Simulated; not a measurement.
# A hop: V_H in MgH₂

An H vacancy in MgH₂ (P4₂/mnm), in a supercell of 96 atoms with charge +1. A path for an H atom between two relaxed sites was found by the nudged elastic band method with three images, the highest of which climbs to the saddle (PBEsol). Points are images; the line only guides the eye.

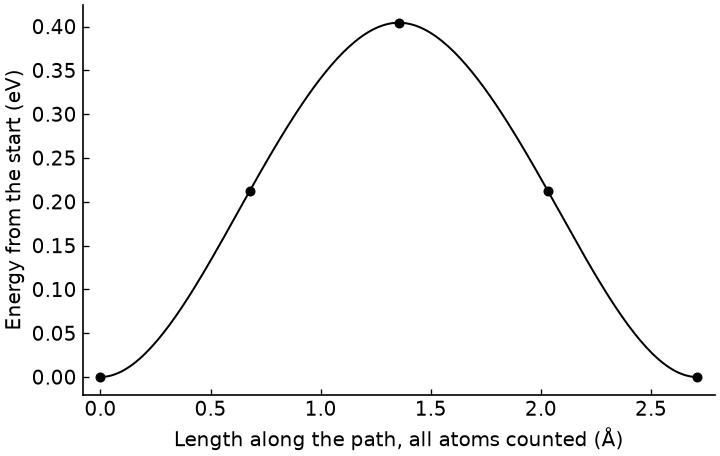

The barrier is 0.40 eV, the same both ways to within 0.01 eV. At the highest image the moving H atom is 1.75 Å from its nearest neighbour, a Mg atom, against 1.90 Å at the start. With an assumed attempt frequency of 10¹³ per second, that means about 8.0 × 10⁷ hops per second at 400 K. Charged cells stand in a uniform background.

Values given without a source come from calculations.

The run (nudged elastic band, PBEsol, Mg32H63, 95 atoms, charge +1, k-mesh 1×1×1, cutoff 420 eV) took 6.1 s on 1 × NVIDIA GB200 (shared by up to 2 runs) with 32 threads of Arm Neoverse V2, shared host.
